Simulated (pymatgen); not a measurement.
# BaV₆O₁₁ seen with X-rays and with neutrons

BaV₆O₁₁ (space group P6₃mc, No. 186); a = 5.932 Å and c = 13.592 Å (computed by DFT). Both patterns were computed from this one structure by kinematic theory, for Cu Kα₁ radiation (1.5406 Å) and neutrons of 1.909 Å (nuclear scattering alone). The axis d doesn’t depend on the wavelength, so lines of the same planes stand at the same place.

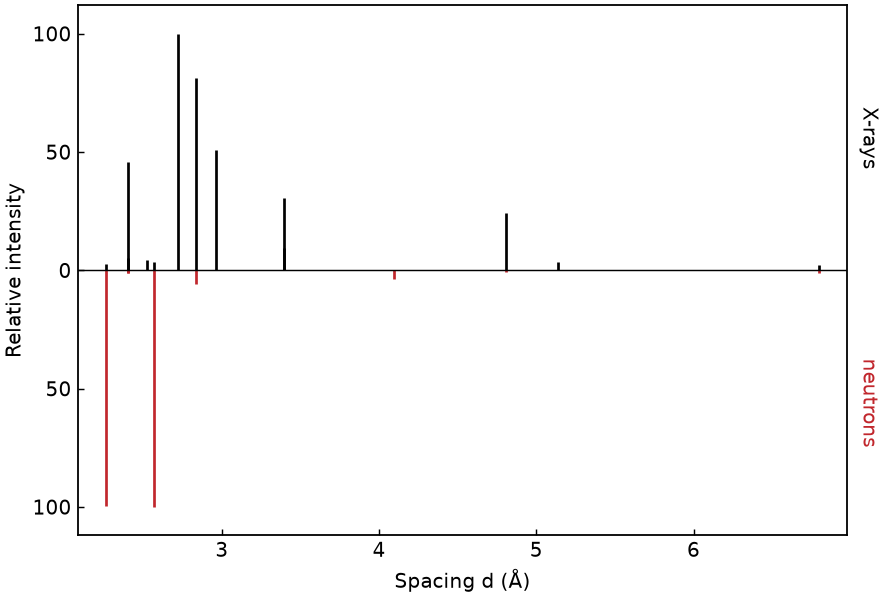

In the range that both cover, (112) (d = 2.718 Å) is the strongest line with X-rays and (200) (d = 2.568 Å) with neutrons. (006) goes from 3 % with X-rays to 100 % with neutrons. (104) goes from 81 % with X-rays to 6 % with neutrons. X-rays scatter from electrons, so Ba with 56 of them outweighs O with 8, and the atoms' scattering falls off towards small d. Neutrons scatter from nuclei, without such a fall-off, and with scattering lengths that have nothing to do with the number of electrons: 5.1 fm for Ba, −0.4 fm for V and 5.8 fm for O. The negative sign of V means a phase opposite to that of the other nuclei. The X-ray pattern was computed with B factors of 1.3 to 2.1 Å², the neutron pattern with B factors of 0.4 to 0.7 Å². Both patterns are scaled to their strongest line in the range shown; lines under about 0.5 % are missing. The run says nothing on whether this crystal structure is the stable one.

Run times and hardware (pymatgen, BaV6O11), all on 1 thread of Arm Neoverse N1, shared host:

| run | wall time |
| --- | --- |
| X-ray powder pattern | 2.4 s |
| neutron powder pattern | 2.8 s |
